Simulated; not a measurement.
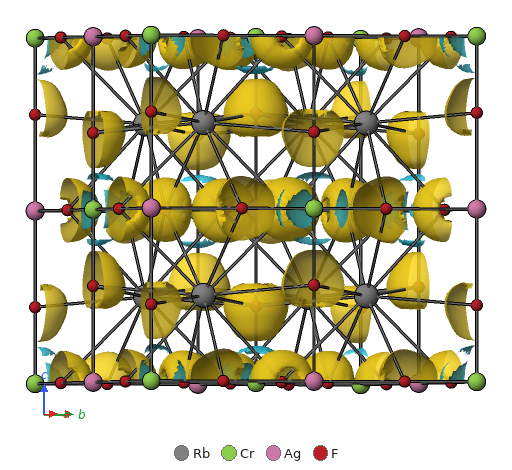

The picture shows: Rb₂CrAgF₆. Bonding charge density, ρ(crystal) − Σ ρ(neutral atoms): yellow surfaces at +0.06 and cyan ones at −0.06 e/Å³, in the conventional cell seen at an oblique angle (the regions close to the nuclei are left out). Cores are masked to 1.0 Å (Rb), 0.9 Å (Cr), 0.9 Å (Ag) and 0.6 Å (F).

Space group Fm-3m; not relaxed (largest force 0.4 eV/Å); the calculation finds a residual pressure of about −7 GPa at this fixed cell; spin-polarised. Net moment 3.0 μB in the 10-atom cell of the calculation; other magnetic orders weren't tried. The cell comes from a database of computed structures, not from a measurement.

Theory: DFT LDA, scalar-relativistic, plane waves, PAW.

Core electrons are frozen (PAW), so the fields are smoothed inside the atomic spheres.

Question: Read the map: where is density gained and where lost?

Answer: Cr–F (1.94 Å): Δρ is about zero at the midpoint (close to a masked core, so read it with care).
- Ag–F (2.45 Å): Δρ is −0.016 e/Å³ at the midpoint, so little or no bond charge builds up halfway.
- F–Rb (3.11 Å): Δρ is −0.007 e/Å³ at the midpoint, so little or no bond charge builds up halfway.
- Over the whole cell, outside the masked cores, the largest gain, 0.18 e/Å³, lies 0.7 Å from a fluorine nucleus and 1.3 Å from a chromium one, and the largest loss lies at the edge of the masked core of Cr.
- In all about 0.19 e an atom is rearranged against the free atoms.
- Bader charges: Rb +0.90, Cr +1.87, Ag +0.78 and F −0.74 e.

The run behind this (10 atoms in its input) took 79 s on 2 threads of Arm Neoverse N1, with a peak memory of 0.6 GiB. The command was `dft run input.yaml --threads 2 --pin off --max-ram 4096MiB --backend cpu --events-out ev --progress --plain --runs-dir out`. The host was shared, so the time is rough. The program was a development build.
